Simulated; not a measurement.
## Single-point calculation, with input and output: La₃Hg

La₃Hg (I4/mmm, 4 atoms in the cell), computed with DFT, r2SCAN, plane waves, PAW, no spin polarisation.

The structure derives from a Materials Project entry. Figures and captions count atoms from 1; the log counts them from 0 in places.

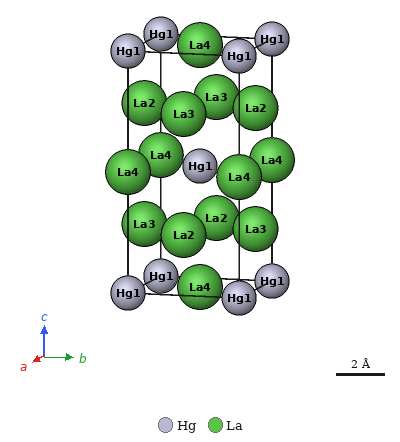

Figure 1. The structure (spheres-only view of the cell 2 times as large as that of the calculation, set on its symmetry axes, seen slightly off an axis; atoms are numbered from 1 in the order of the input). An atom can appear more than once, as a periodic image.

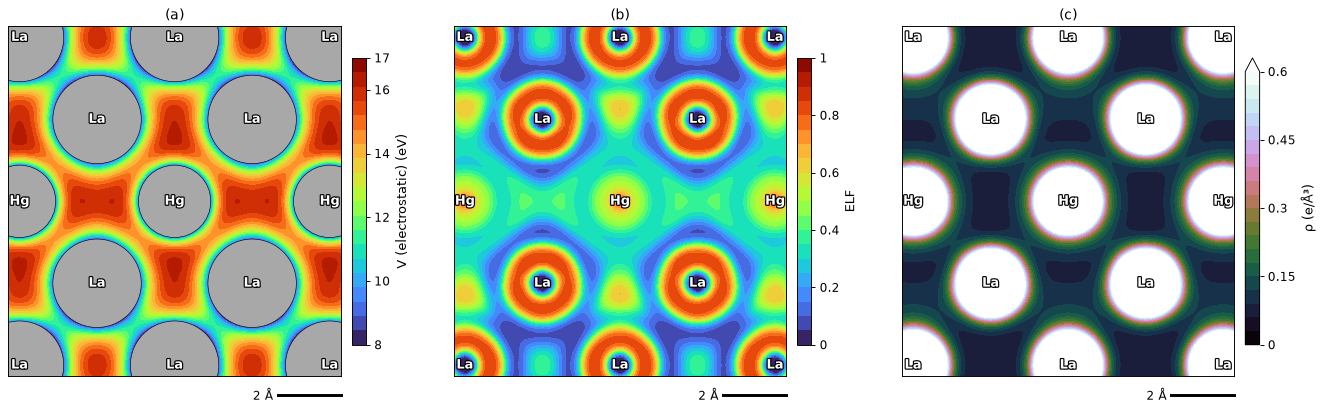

Figure 2. (a) electrostatic potential energy of an electron; (b) ELF; (c) valence charge density (pseudo) on the (010) plane of the conventional cell. Grey discs, where drawn, cover atomic cores. The section cuts through Hg and La sites. La–La (3.57 Å): ρ is about 0.1 e/Å³ halfway; the ELF is about 0.10 at the midpoint (no shared electron pair). La–Hg (3.57 Å): ρ at the midpoint is about 0.12 e/Å³; the ELF is about 0.20 at the midpoint; no localised pair between them. Away from the nuclei the density in this plane falls to 0.07 e/Å³ at its lowest.  The strong features right at Hg and La lie inside the PAW spheres (semicore, d or f shells) and say nothing about bonding. Outside the cores the potential energy rises away from the atoms and is highest about 2.1 Å from the nearest atoms; outside the discs it spans about 8 eV, and its zero is arbitrary. The fields are those of the smooth PAW valence density.

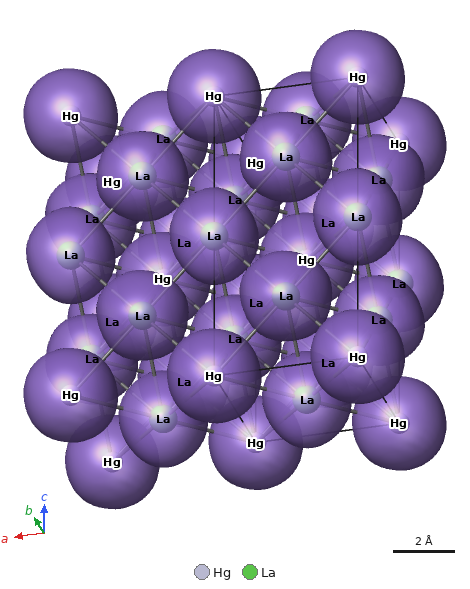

Figure 3. Isosurface of the valence charge density (pseudo) at 0.15 e/Å³ (purple), seen at an oblique angle. Sticks mark near contacts. The outline is the cell set on symmetry axes. At this value the density breaks into separate islands; it holds about 85 % of the electrons treated as valence (semicore included). It is pinched off along the La–La (3.47 Å), La–Hg (3.47 Å), La–La (3.57 Å) and La–Hg (3.57 Å) contacts. On the grid the lowest density along these lines, outside the cores, is 0.12 e/Å³ (La–La, 3.47 Å), 0.13 e/Å³ (La–Hg, 3.47 Å), 0.1 e/Å³ (La–La, 3.57 Å) and 0.12 e/Å³ (La–Hg, 3.57 Å).

These pictures come from the run below.

The input
```yaml
crystal:
  lattice:
    - [-2.4558755475, 2.4558755475, 5.1892538591]
    - [2.4558755475, -2.4558755475, 5.1892538591]
    - [2.4558755475, 2.4558755475, -5.1892538591]
  atoms:
    - { symbol: Hg, position: [0.0, 0.0, 0.0] }
    - { symbol: La, position: [0.75, 0.25, 0.5] }
    - { symbol: La, position: [0.25, 0.75, 0.5] }
    - { symbol: La, position: [0.5, 0.5, 0.0] }
basis:
  ecutwfc: 500
  ecutrho_ratio: 4
kpoints:
  mp_grid: { grid: [10, 10, 10] }
hamiltonian:
  xc: r2scan
scf:
  occupations: { method: gaussian, width: 0.05 }
  algorithm: density_mixing
output:
  forces: true
  stress: true
  write_density: true
  write_potential: true
  elf: true
  volumetric_format: npy
```

Run as:
```bash
dft run input.yaml --threads 4 --pin off --max-ram 9216MiB --backend cpu --events-out ev --progress --plain --runs-dir out
```

The program's output
```
Engine: dft, aarch64-unknown-linux-gnu
Pseudopotentials: kind: paw
Pseudopotential: Hg, paw, valence charge 20, recommended cutoff 500 eV (meta_gga), Hg.paw
Pseudopotential: La, paw, valence charge 11, recommended cutoff 500 eV (meta_gga), La.paw
Functional definition: r2SCAN
  parameter k0 = 0.174
  parameter k1 = 0.065
  parameter a1 = 4.9479
  exchange = r2scan_x(k0 = k0, k1 = k1, a1 = a1)
  correlation = r2scan_c
Crystal: 4 atoms, lattice volume = 125.192 Å³
Basis set: ecut = 500 eV, 3171 PW (Γ), exchange–correlation on 192×192×192 points (64 copies of the dense FFT grid, shifted against one another)
Bands: 32, of which v1, the nominal top of the filled ones, is band 27 counted from 1 (26 counted from 0)
Symmetry: 16 space group operations
Space group: I4/mmm (ITA 139), of the structure as read, at distance tolerance 5.0e-5 Å
k-points: 102 of 1000
Non-local potential: Hg, projectors of the file, l = 0: 3, l = 1: 2, l = 2: 2, l = 3: 1
Non-local potential: La, projectors of the file, l = 0: 3, l = 1: 2, l = 2: 2, l = 3: 3
PAW form: soft (Blöchl's): semilocal exchange-correlation on the pseudo side does not see the compensation charge
PAW frozen core: Hg, regenerated for the run's functional (the file was generated under x = pbe(κ = 0.804, μ = 0.2195149727645171), c = pbe(β = 0.06672455060314922))
PAW frozen core: La, regenerated for the run's functional (the file was generated under x = pbe(κ = 0.804, μ = 0.2195149727645171), c = pbe(β = 0.06672455060314922))
PAW one-centre angular grid: Hg, 590 points (default); XC on 160 Gauss nodes
PAW one-centre angular grid: La, 974 points (default); XC on 160 Gauss nodes
Initial density: superposition of atomic densities (neutral atoms: chi_scale 0, normalization atom), corrected by the library's trained network
Initial wavefunctions: pseudopotential atomic-orbital guess
Functional: x = r2scan, c = r2scan; τ floored in thin density (d = 2e-4 eV/Å³)
SCF iter   1: F=—  HF=-32622.635173 eV  |F-HF|=—  |Δ(HF+E_count)|=         —  Δρ=1.02e-2  dr2=2.19e-1  dr2_τ=1.56e-2  ethr=1.77e-3  ⟨swp⟩=8.3  Hψ=15983  notcnv=0
preconditioner: auto → Kerker (q_TF=auto, 2.364 Å⁻¹)  [metal: Δε(μ)=0.005 eV  Ē_g=11.408 eV  σ=0.050 eV  W_gap=0.06  n_scr=30 (ndim 8)  ℏωp=20.7 eV  f_vac=0.000  D(μ)=5.01/eV (n_scr^D=36)]
SCF iter   2: F=—  HF=-32622.843938 eV  |F-HF|=—  |Δ(HF+E_count)|=   2.09e-1  Δρ=5.77e-3  dr2=8.64e-2  dr2_τ=1.87e-3  ethr=4.13e-4  ⟨swp⟩=3.4  Hψ=7087  notcnv=0  defer=78
SCF iter   3: F=—  HF=-32622.830197 eV  |F-HF|=—  |Δ(HF+E_count)|=   1.37e-2  Δρ=1.26e-3  dr2=3.47e-3  dr2_τ=3.25e-4  ethr=1.63e-4  ⟨swp⟩=4.2  Hψ=6485  notcnv=0  defer=79
SCF iter   4: F=—  HF=-32622.831285 eV  |F-HF|=—  |Δ(HF+E_count)|=   1.09e-3  Δρ=5.87e-4  dr2=7.28e-4  dr2_τ=1.36e-5  ethr=6.55e-6  ⟨swp⟩=2.7  Hψ=6538  notcnv=0  defer=78
SCF iter   5: F=—  HF=-32622.831585 eV  |F-HF|=—  |Δ(HF+E_count)|=   3.00e-4  Δρ=1.90e-4  dr2=7.43e-5  dr2_τ=3.59e-6  ethr=1.37e-6  ⟨swp⟩=2.8  Hψ=5817  notcnv=0  defer=78
SCF iter   6: F=—  HF=-32622.831677 eV  |F-HF|=—  |Δ(HF+E_count)|=   9.15e-5  Δρ=5.99e-5  dr2=1.06e-5  dr2_τ=5.08e-7  ethr=1.40e-7  ⟨swp⟩=2.3  Hψ=5289  notcnv=0  defer=78
SCF iter   7: F=—  HF=-32622.831678 eV  |F-HF|=—  |Δ(HF+E_count)|=   1.64e-6  Δρ=3.07e-5  dr2=2.50e-6  dr2_τ=2.33e-8  ethr=1.99e-8  ⟨swp⟩=2.0  Hψ=3778  notcnv=0  defer=78
SCF iter   8: F=—  HF=-32622.831679 eV  |F-HF|=—  |Δ(HF+E_count)|=   5.51e-7  Δρ=8.17e-6  dr2=1.31e-7  dr2_τ=2.50e-9  ethr=4.72e-9  ⟨swp⟩=2.7  Hψ=5447  notcnv=0  defer=78
SCF iter   9: F=-32622.831679 eV  HF=-32622.831679 eV  |F-HF|=3.27e-10  |Δ(HF+E_count)|=   3.08e-8  Δρ=2.11e-6  dr2=1.00e-8  dr2_τ=4.07e-10  ethr=1.89e-10  ⟨swp⟩=17.0  Hψ=26793  notcnv=0
SCF 1 converged in 9 iterations: F = -32622.831679 eV  dr2 = 1.00e-8
  greatest PAW one-centre occupation: 1.001 electrons in one spin orbital (limit 2), on the Hg atom at site 0 (counted from 0), in its partial waves of l = 0
SCF converged after 9 iterations
Free energy (F): -32622.831679 eV
Harris-Foulkes:  -32622.831679 eV  (|F-HF|=3.27e-10)
Internal energy: -32622.825134 eV  (E = F + TS)
E sigma→0 (E₀):  -32622.828406 eV
Entropy (-TS):   -0.006545 eV (-1.636 meV/atom)
Fermi energy:    12.841325 eV
--- Per-component energies (eV) ---
  E_band       = -547.758804
  E_kinetic    = 1184.888963
  E_local      = -4165.703013  (includes V_loc(G=0)·N_el)
  E_nonlocal   = 350.128586
  E_hartree    = 1727.865372
  E_xc         = -606.875133
  E_vxc        = -775.352695  (∫ρ·V_xc dr)
  E_paw        = -26280.273815  (= ΣΔE_a)
  E_vpaw       = -643.015648  (= ΣTr[D̂ρ^β])
  E_aug_tail   = 0.000405  (compensation charges beyond the density's cutoff)
  E_vtau       = 45.561611  (kinetic-family band-sum trace: ∫τ·v_τ [+ j·A + Jᵃ·Aᵃ] dr)
  E_ewald      = -4832.913108
  E_core_change = 0.056609  (= ΣΔE_core)
  E_smearing   = -0.006545  (= −TS)
  E_closure    = -0.000000  (closes the sum)
  Σ components = -32622.831679   (vs F -32622.831679, Δ=0.00e0)
--- Forces (eV/Å), atoms counted from 1 ---
  atom   1  Hg    -0.00000000    -0.00000000     0.00000000
  atom   2  La     0.00000000    -0.00000000     0.00000000
  atom   3  La     0.00000000     0.00000000     0.00000000
  atom   4  La    -0.00000000     0.00000000    -0.00000000
  max |Σ_I F_I| component: 3.47e-18 eV/Å
--- Stress (GPa, compression-positive) ---
       -0.141936       0.000000      -0.000000
        0.000000      -0.141936       0.000000
        0.000000       0.000000       0.068925
  P = ⅓ Tr σ = -0.0716 GPa (-0.716 kbar)
--- Band table (eV; the first three rows and the last of 102) ---
  k-point 0: bands = ["-104.5523", "-52.3326", "-52.3326", "-52.3234", "-21.2516", "-20.8992", "-20.8017", "-5.2012", "-4.9552", "-4.9552", "-4.4372", "-4.4372", "-4.1708", "-3.7309", "-3.6627", "-3.6627", "5.5855", "5.6507", "5.6702", "5.7360", "5.7360", "6.9155", "10.8985", "10.9939", "12.1093", "12.4816", "12.4816", "13.8744", "14.0121", "14.0121", "14.4025", "14.4987"]
  k-point 1: bands = ["-104.5523", "-52.3326", "-52.3326", "-52.3234", "-21.2343", "-20.9012", "-20.8173", "-5.2309", "-4.9205", "-4.8383", "-4.5341", "-4.4551", "-4.0897", "-3.8126", "-3.7413", "-3.6500", "5.6078", "5.6782", "5.6840", "5.7294", "5.7371", "7.0764", "11.0866", "11.1389", "11.9176", "12.4564", "12.6294", "13.8164", "13.8907", "13.8989", "14.4429", "14.5559"]
  k-point 2: bands = ["-104.5523", "-52.3326", "-52.3326", "-52.3234", "-21.1870", "-20.9079", "-20.8577", "-5.3102", "-4.8151", "-4.6963", "-4.5238", "-4.5210", "-4.1549", "-3.9637", "-3.7815", "-3.6218", "5.6332", "5.7103", "5.7184", "5.7400", "5.7426", "7.4613", "11.0027", "11.5982", "11.7786", "12.9106", "13.0112", "13.5871", "13.7457", "13.7731", "13.9000", "14.6226"]
  k-point 101: bands = ["-104.5523", "-52.3326", "-52.3326", "-52.3234", "-21.1272", "-21.0299", "-20.8028", "-5.1434", "-5.1434", "-4.5637", "-4.4813", "-4.1343", "-4.1343", "-4.1252", "-3.7438", "-3.7438", "5.5668", "5.5982", "5.6457", "5.6457", "5.6586", "7.5910", "10.8682", "11.0384", "12.1627", "12.2143", "12.2143", "12.5771", "13.6216", "14.1164", "14.1164", "14.3986"]
```

File rho_z.tsv
```
# z_ang	rho[e/angstrom^3]
# format = dft-planar-average/11
# lattice	-2.455875547	2.455875547	5.189253859
# lattice	2.455875547	-2.455875547	5.189253859
# lattice	2.455875547	2.455875547	-5.189253859
# sites	4
# site	80	0.000000000	0.000000000	0.000000000
# site	57	0.000000000	2.455875547	2.594626930
# site	57	2.455875547	0.000000000	2.594626930
# site	57	0.000000000	0.000000000	5.189253859
0.000000	7.290647e-1
0.130089	7.209749e-1
0.260178	6.974858e-1
0.390267	6.608020e-1
0.520356	6.141424e-1
0.650446	5.611852e-1
0.780535	5.056527e-1
0.910624	4.511437e-1
1.040713	4.010240e-1
1.170802	3.582370e-1
1.300891	3.251017e-1
1.430980	3.030601e-1
1.561069	2.922629e-1
1.691159	2.912657e-1
1.821248	2.973793e-1
1.951337	3.076484e-1
2.081426	3.196886e-1
2.211515	3.318523e-1
2.341604	3.430455e-1
2.471693	3.526716e-1
2.601782	3.606013e-1
2.731872	3.669080e-1
2.861961	3.715672e-1
2.992050	3.744357e-1
3.122139	3.754020e-1
3.252228	3.744357e-1
3.382317	3.715672e-1
3.512406	3.669080e-1
3.642495	3.606013e-1
3.772584	3.526716e-1
3.902674	3.430455e-1
4.032763	3.318523e-1
4.162852	3.196886e-1
4.292941	3.076484e-1
4.423030	2.973793e-1
4.553119	2.912657e-1
4.683208	2.922629e-1
4.813297	3.030601e-1
4.943387	3.251017e-1
5.073476	3.582370e-1
5.203565	4.010240e-1
5.333654	4.511437e-1
5.463743	5.056527e-1
5.593832	5.611852e-1
5.723921	6.141424e-1
5.854010	6.608020e-1
5.984100	6.974858e-1
6.114189	7.209749e-1
```

File v_z.tsv
```
# z_ang	v_es[eV]	v_tot[eV]
# format = dft-planar-average/11
# xc	r2scan
# density_cutoff_ev	2000
# datasets	Hg=:simpson_from_first_knot:soft:shift=0	La=:simpson_from_first_knot:soft:shift=0
# lattice	-2.455875547	2.455875547	5.189253859
# lattice	2.455875547	-2.455875547	5.189253859
# lattice	2.455875547	2.455875547	-5.189253859
# sites	4
# site	80	0.000000000	0.000000000	0.000000000
# site	57	0.000000000	2.455875547	2.594626930
# site	57	2.455875547	0.000000000	2.594626930
# site	57	0.000000000	0.000000000	5.189253859
0.000000	5.955482e0	-5.679895e0
0.130089	5.957972e0	-5.613371e0
0.260178	5.971473e0	-5.480005e0
0.390267	6.011257e0	-5.362561e0
0.520356	6.095691e0	-5.218250e0
0.650446	6.239305e0	-4.955694e0
0.780535	6.448366e0	-4.582895e0
0.910624	6.717762e0	-4.177778e0
1.040713	7.028592e0	-3.768682e0
1.170802	7.344836e0	-3.348435e0
1.300891	7.613919e0	-2.968198e0
1.430980	7.771095e0	-2.730445e0
1.561069	7.761912e0	-2.700065e0
1.691159	7.572309e0	-2.879767e0
1.821248	7.223496e0	-3.253017e0
1.951337	6.772770e0	-3.756973e0
2.081426	6.296087e0	-4.276832e0
2.211515	5.858684e0	-4.731866e0
2.341604	5.501106e0	-5.122387e0
2.471693	5.242317e0	-5.453145e0
2.601782	5.083902e0	-5.677234e0
2.731872	5.011642e0	-5.767587e0
2.861961	4.998064e0	-5.780261e0
2.992050	5.009223e0	-5.786133e0
3.122139	5.016668e0	-5.792944e0
3.252228	5.009223e0	-5.786133e0
3.382317	4.998064e0	-5.780261e0
3.512406	5.011642e0	-5.767587e0
3.642495	5.083902e0	-5.677234e0
3.772584	5.242317e0	-5.453145e0
3.902674	5.501106e0	-5.122387e0
4.032763	5.858684e0	-4.731866e0
4.162852	6.296087e0	-4.276832e0
4.292941	6.772770e0	-3.756973e0
4.423030	7.223496e0	-3.253017e0
4.553119	7.572309e0	-2.879767e0
4.683208	7.761912e0	-2.700065e0
4.813297	7.771095e0	-2.730445e0
4.943387	7.613919e0	-2.968198e0
5.073476	7.344836e0	-3.348435e0
5.203565	7.028592e0	-3.768682e0
5.333654	6.717762e0	-4.177778e0
5.463743	6.448366e0	-4.582895e0
5.593832	6.239305e0	-4.955694e0
5.723921	6.095691e0	-5.218250e0
5.854010	6.011257e0	-5.362561e0
5.984100	5.971473e0	-5.480005e0
6.114189	5.957972e0	-5.613371e0
```

Summary

- outcome: converged
- space group (tolerance 0.01 Å): I4/mmm (139)
- electrons treated: 53
- free energy: −32622.8317 eV
- Fermi energy: 12.841 eV
- pressure: −0.07 GPa
- largest force (length of the vector): under 0.001 eV/Å
- hardware: 4 threads of Arm Neoverse V1, 24 GiB of memory available, shared host
- wall time: 25 s (CPU time 98 s)
- peak memory: 1.2 GiB

Remarks

Settings chosen away from the usual ones: scf.algorithm = "density_mixing". Spin–orbit coupling is left out, which matters for Hg.
